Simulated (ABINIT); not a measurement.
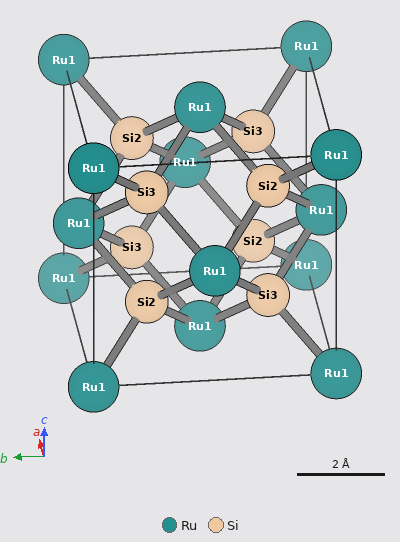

Fig. 1: The structure (ball-and-stick view of the cell 4 times as large as that of the calculation, set on its symmetry axes, seen at an oblique angle; atoms are numbered from 1 in the order of the input).

RuSi₂: phonon calculation (part 1 of 2)

System: RuSi₂ (Fm-3m, 3 atoms in the cell).
Method: Kohn-Sham DFT of a periodic cell, PBE, JTH PAW PBE v2.0, no spin polarisation (ABINIT 10.8.3).

The structure derives from a Materials Project entry.

### Input
```
# Datasets
ndtset 2

# Pseudopotentials
pp_dirpath "./"
pseudos "Ru.GGA_PBE-JTH.xml, Si.GGA_PBE-JTH.xml"

# Structure
acell 4.0181965095 4.0181965095 4.0181965095 Angstrom
rprim
     0.0000000000     0.7071067812     0.7071067812
     0.7071067812     0.0000000000     0.7071067812
     0.7071067812     0.7071067812     0.0000000000
ntypat 2
znucl 44 14
natom 3
typat 1 2 2
xred
            0.0            0.0            0.0
            3/4            3/4            3/4
            1/4            1/4            1/4

# Plane-wave basis
ecut 13.0
pawecutdg 26.0
pawxcdev 0

# k points
ngkpt 6 6 6
nshiftk 4
shiftk
     0.5000000000     0.5000000000     0.5000000000
     0.5000000000     0.0000000000     0.0000000000
     0.0000000000     0.5000000000     0.0000000000
     0.0000000000     0.0000000000     0.5000000000

# Exchange and correlation
ixc 11

# Bands and occupations
nband 20
occopt 7
tsmear 0.1 eV

# SCF cycle
nstep 80

# Output
prteig 0
prtebands 0
prtwf 0
prtden 0
prtpot 0

# Dataset 1: ground state
kptopt1 1
tolvrs1 1.0e-11
prtwf1 1
tolwfr1 1.0e-14
nbdbuf1 4
nline1 6

# Dataset 2: response at q = 0 to atomic displacements
rfphon2 1
rfatpol2 1 3
rfdir2 1 1 1
getwfk2 1
kptopt2 2
nqpt2 1
qpt2 0.0 0.0 0.0
tolvrs2 1.0e-8
```

### File mrgddb.in
```
merged_DDB
Si2Ru
2
runo_DS1_DDB
runo_DS2_DDB
```

### File anaddb.abi
```
ddb_filepath "merged_DDB"
output_file "anaddb.abo"
outdata_prefix "ana"
asr 2
chneut 0
dipdip 0
dieflag 0
enunit 0
eivec 1
nph1l 1
qph1l 0.0 0.0 0.0 1.0
```

Run on 1 thread of AMD EPYC (Zen 3), 64 GiB of memory available, shared host.

Run as:
```bash
abinit run.abi > log 2>&1
mrgddb < mrgddb.in > mrgddb.log 2>&1
anaddb anaddb.abi > anaddb.log 2>&1
```

### What the program printed
```
.Version 10.8.3 of ABINIT
 DATASET    1 : space group Fm -3 m (#225); Bravais cF (face-center cubic)
================================================================================
 Values of the parameters that define the memory need for DATASET  1.
     intxc =       0    ionmov =       0      iscf =      17    lmnmax =      18
     lnmax =       6     mgfft =      27  mpssoang =       3    mqgrid =    3001
     natom =       3  nloc_mem =       2    nspden =       1   nspinor =       1
    nsppol =       1      nsym =      48    n1xccc =       1    ntypat =       2
    occopt =       7   xclevel =       2
       mpw =         700          nfft =       19683          nkpt =          28
 PAW method is used; the additional fine FFT grid is defined by:
   mgfftf=        36    nfftf =     46656
================================================================================
================================================================================

 DATASET    2 : space group Fm -3 m (#225); Bravais cF (face-center cubic)
================================================================================
 Values of the parameters that define the memory need for DATASET  2 (RF).
     intxc =       0      iscf =       7    lmnmax =      18     lnmax =       6
     mgfft =      27  mpssoang =       3    mqgrid =    3001     natom =       3
  nloc_mem =       2    nspden =       1   nspinor =       1    nsppol =       1
      nsym =      48    n1xccc =       1    ntypat =       2    occopt =       7
   xclevel =       2
      nfft =       19683          nkpt =         432
================================================================================
================================================================================

--------------------------------------------------------------------------------
------------- Echo of variables that govern the present computation ------------
--------------------------------------------------------------------------------
 -outvars: echo values of preprocessed input variables --------
            acell      7.5932909230E+00  7.5932909230E+00  7.5932909230E+00 Bohr
              amu      1.01070000E+02  2.80855000E+01
             ecut      1.30000000E+01 Hartree
           getwfk1          0
           getwfk2          1
             iscf1         17
             iscf2          7
              ixc          11
           jdtset        1    2
                       outvar_i_n : Printing only first  50 k-points.
           kptopt1          1
           kptopt2          2
         kptrlatt        6   -6    6     -6    6    6     -6   -6    6
          kptrlen      6.44312100E+01
            natom           3
            nband1         20
            nband2         20
           nbdbuf1          4
           nbdbuf2          2
           ndtset           2
            ngfft          27      27      27
          ngfftdg          36      36      36
             nkpt1         28
             nkpt2        432
            nline1          6
            nline2          4
             nqpt1          0
             nqpt2          1
            nstep          80
             nsym          48
           ntypat           2
                       prtocc : prtvol=0, do not print more k-points.
           occopt           7
        optdriver1          0
        optdriver2          1
        pawecutdg      2.60000000E+01 Hartree
         pawxcdev           0
           prtden           0
        prtebands           0
           prteig           0
            prtwf1          1
            prtwf2          0
           rfphon1          0
           rfphon2          1
            rprim      0.0000000000E+00  7.0710678120E-01  7.0710678120E-01
                       7.0710678120E-01  0.0000000000E+00  7.0710678120E-01
                       7.0710678120E-01  7.0710678120E-01  0.0000000000E+00
           shiftk      5.00000000E-01  5.00000000E-01  5.00000000E-01
          spgroup         225
           tolvrs1     1.00000000E-11
           tolvrs2     1.00000000E-08
           tolwfr1     1.00000000E-14
           tolwfr2     0.00000000E+00
           tsmear      3.67493222E-03 Hartree
            typat      1  2  2
           useylm           1
                       outvars : Printing only first  50 k-points.
           xangst      0.0000000000E+00  0.0000000000E+00  0.0000000000E+00
                       4.2619410001E+00  4.2619410001E+00  4.2619410001E+00
                       1.4206470000E+00  1.4206470000E+00  1.4206470000E+00
            xcart      0.0000000000E+00  0.0000000000E+00  0.0000000000E+00
                       8.0539012550E+00  8.0539012550E+00  8.0539012550E+00
                       2.6846337517E+00  2.6846337517E+00  2.6846337517E+00
             xred      0.0000000000E+00  0.0000000000E+00  0.0000000000E+00
                       7.5000000000E-01  7.5000000000E-01  7.5000000000E-01
                       2.5000000000E-01  2.5000000000E-01  2.5000000000E-01
            znucl       44.00000   14.00000

================================================================================

 chkinp: Checking input parameters for consistency, jdtset=   1.

 chkinp: Checking input parameters for consistency, jdtset=   2.

================================================================================
== DATASET  1 ==================================================================

--- !DatasetInfo
iteration_state: {dtset: 1, }
dimensions: {natom: 3, nkpt: 28, mband: 20, nsppol: 1, nspinor: 1, nspden: 1, mpw: 700, }
cutoff_energies: {ecut:  13.0, pawecutdg:  26.0, }
electrons: {nelect:   2.40000000E+01, charge:   0.00000000E+00, occopt:   7.00000000E+00, tsmear:   3.67493222E-03, }
meta: {optdriver: 0, ionmov: 0, optcell: 0, iscf: 17, paral_kgb: 0, }
...

 Exchange-correlation functional for the present dataset will be:
  GGA: Perdew-Burke-Ernzerhof functional - ixc=11
  J.P.Perdew, K.Burke, M.Ernzerhof, PRL 77, 3865 (1996)

 Real(R)+Recip(G) space primitive vectors, cartesian coordinates (Bohr,Bohr^-1):
 R(1)=  0.0000000  5.3692675  5.3692675  G(1)= -0.0931226  0.0931226  0.0931226
 R(2)=  5.3692675  0.0000000  5.3692675  G(2)=  0.0931226 -0.0931226  0.0931226
 R(3)=  5.3692675  5.3692675  0.0000000  G(3)=  0.0931226  0.0931226 -0.0931226
 Unit cell volume ucvol=  3.0958159E+02 bohr^3
 Angles (23,13,12)=  6.00000000E+01  6.00000000E+01  6.00000000E+01 degrees

 Coarse grid specifications (used for wave-functions):

 getcut: wavevector=  0.0000  0.0000  0.0000  ngfft=  27  27  27
         ecut(hartree)=     13.000   => boxcut(ratio)=   2.11275

 Fine grid specifications (used for densities):

 getcut: wavevector=  0.0000  0.0000  0.0000  ngfft=  36  36  36
         ecut(hartree)=     26.000   => boxcut(ratio)=   2.06548

--- Pseudopotential description ------------------------------------------------
- pspini: atom type   1  psp file is ./Ru.GGA_PBE-JTH.xml
 Pseudopotential format is: paw10
 basis_size (lnmax)=  6 (lmn_size= 18), orbitals=   0   0   1   1   2   2
 Spheres core radius: rc_sph= 2.21046734
 Shapefunction is SIN type: shapef(r)=[sin(pi*r/rshp)/(pi*r/rshp)]**2
 Radius for shape functions =  2.00219127
 Compensation charge density is not taken into account in XC energy/potential

- pspini: atom type   2  psp file is ./Si.GGA_PBE-JTH.xml
 Pseudopotential format is: paw10
 basis_size (lnmax)=  4 (lmn_size=  8), orbitals=   0   0   1   1
 Spheres core radius: rc_sph= 1.90944987
 Shapefunction is BESSEL type: shapef(r,l)=aa(1,l)*jl(q(1,l)*r)+aa(2,l)*jl(q(2,l)*r)
 Radius for shape functions =  1.60149249
 Compensation charge density is not taken into account in XC energy/potential

   9.98966661E+02                                ecore*ucvol(ha*bohr**3)
--------------------------------------------------------------------------------

================================================================================

--- !BeginCycle
iteration_state: {dtset: 1, }
solver: {iscf: 17, nstep: 80, nline: 6, wfoptalg: 10, }
tolerances: {tolwfr: 1.00E-14, tolvrs: 1.00E-11, }
...

     iter   Etot(hartree)      deltaE(h)  residm     nres2
 ETOT  1  -101.20199942337    -1.012E+02 8.254E+00 8.354E+00
 ETOT  2  -103.72387195795    -2.522E+00 6.105E-03 4.846E+00
 ETOT  3  -103.70176557374     2.211E-02 1.473E-03 1.443E+00
 ETOT  4  -103.69496381182     6.802E-03 6.975E-04 7.820E-01
 ETOT  5  -103.69113834694     3.825E-03 5.317E-04 1.182E-02
 ETOT  6  -103.69146123974    -3.229E-04 9.234E-05 2.629E-03
 ETOT  7  -103.69148592097    -2.468E-05 5.486E-06 5.072E-04
 ETOT  8  -103.69149257551    -6.655E-06 2.264E-06 6.417E-06
 ETOT  9  -103.69149398349    -1.408E-06 4.005E-07 6.433E-06
 ETOT 10  -103.69149413142    -1.479E-07 1.029E-07 4.542E-07
 ETOT 11  -103.69149417366    -4.224E-08 3.283E-08 1.941E-08
 ETOT 12  -103.69149418591    -1.225E-08 1.319E-08 2.568E-09
 ETOT 13  -103.69149418984    -3.932E-09 4.531E-09 5.017E-11
 ETOT 14  -103.69149419121    -1.362E-09 1.912E-09 2.805E-10
 ETOT 15  -103.69149419169    -4.831E-10 6.231E-10 1.366E-11
 ETOT 16  -103.69149419187    -1.779E-10 2.814E-10 4.310E-11
 ETOT 17  -103.69149419193    -6.563E-11 8.500E-11 5.193E-14
 ETOT 18  -103.69149419196    -2.302E-11 4.379E-11 3.544E-12
 ETOT 19  -103.69149419197    -1.101E-11 1.316E-11 1.036E-12
 ETOT 20  -103.69149419197    -2.444E-12 6.847E-12 2.299E-12
 ETOT 21  -103.69149419197    -2.430E-12 2.072E-12 1.702E-12
 ETOT 22  -103.69149419197    -9.805E-13 1.077E-12 2.075E-12
 ETOT 23  -103.69149419197     1.762E-12 3.271E-13 2.400E-12
 ETOT 24  -103.69149419197    -6.395E-13 1.695E-13 3.490E-12
 ETOT 25  -103.69149419197    -4.832E-13 5.266E-14 1.574E-12
 ETOT 26  -103.69149419197    -1.407E-12 2.704E-14 4.075E-13
 ETOT 27  -103.69149419197     1.890E-12 9.680E-15 7.943E-13

 At SCF step   27  max residual=  9.68E-15 < tolwfr=  1.00E-14 AND nres2   =  7.94E-13 < tolvrs=  1.00E-11 =>converged.

 Cartesian components of stress tensor (hartree/bohr^3)
  sigma(1 1)=  1.34369782E-05  sigma(3 2)=  0.00000000E+00
  sigma(2 2)=  1.34369782E-05  sigma(3 1)=  0.00000000E+00
  sigma(3 3)=  1.34369782E-05  sigma(2 1)=  0.00000000E+00

--- !ResultsGS
iteration_state: {dtset: 1, }
comment   : Summary of ground state results
lattice_vectors:
- [  0.0000000,   5.3692675,   5.3692675, ]
- [  5.3692675,   0.0000000,   5.3692675, ]
- [  5.3692675,   5.3692675,   0.0000000, ]
lattice_lengths: [   7.59329,    7.59329,    7.59329, ]
lattice_angles: [ 60.000,  60.000,  60.000, ] # degrees, (23, 13, 12)
lattice_volume:   3.0958159E+02
convergence: {deltae:  1.890E-12, res2:  7.943E-13, residm:  9.680E-15, diffor: null, }
etotal    :  -1.03691494E+02
entropy   :   0.00000000E+00
fermie    :   3.47918322E-01
cartesian_stress_tensor: # hartree/bohr^3
- [  1.34369782E-05,   0.00000000E+00,   0.00000000E+00, ]
- [  0.00000000E+00,   1.34369782E-05,   0.00000000E+00, ]
- [  0.00000000E+00,   0.00000000E+00,   1.34369782E-05, ]
pressure_GPa:  -3.9533E-01
xred      :
- [  0.0000E+00,   0.0000E+00,   0.0000E+00, Ru]
- [  7.5000E-01,   7.5000E-01,   7.5000E-01, Si]
- [  2.5000E-01,   2.5000E-01,   2.5000E-01, Si]
cartesian_forces: # hartree/bohr
- [ -0.00000000E+00,  -0.00000000E+00,  -0.00000000E+00, ]
- [ -0.00000000E+00,  -0.00000000E+00,  -0.00000000E+00, ]
- [ -0.00000000E+00,  -0.00000000E+00,  -0.00000000E+00, ]
force_length_stats: {min:   0.00000000E+00, max:   0.00000000E+00, mean:   0.00000000E+00, }
...

 Integrated electronic density in atomic spheres:
 ------------------------------------------------
 Atom  Sphere_radius  Integrated_density
    1        2.21047         13.94531672
    2        1.90945          1.45487926
    3        1.90945          1.45487926

================================================================================

 ----iterations are completed or convergence reached----

 Mean square residual over all n,k,spin=   43.141E-16; max=  96.798E-16
 reduced coordinates (array xred) for    3 atoms
       0.000000000000      0.000000000000      0.000000000000
       0.750000000000      0.750000000000      0.750000000000
       0.250000000000      0.250000000000      0.250000000000
 rms dE/dt=  0.0000E+00; max dE/dt=  0.0000E+00; dE/dt below (all hartree)
    1       0.000000000000      0.000000000000      0.000000000000
    2       0.000000000000      0.000000000000      0.000000000000
    3       0.000000000000      0.000000000000      0.000000000000

 cartesian coordinates (angstrom) at end:
    1      0.00000000000000     0.00000000000000     0.00000000000000
    2      4.26194100009243     4.26194100009243     4.26194100009243
    3      1.42064700003081     1.42064700003081     1.42064700003081

 cartesian forces (hartree/bohr) at end:
    1     -0.00000000000000    -0.00000000000000    -0.00000000000000
    2     -0.00000000000000    -0.00000000000000    -0.00000000000000
    3     -0.00000000000000    -0.00000000000000    -0.00000000000000
 frms,max,avg= 0.0000000E+00 0.0000000E+00   0.000E+00  0.000E+00  0.000E+00 h/b
```

Cost: the PBE phonon run behind this took 8.2 min of wall time on one thread of AMD EPYC 7R43 (Zen 3). The machine was shared with other jobs, which can slow a run.
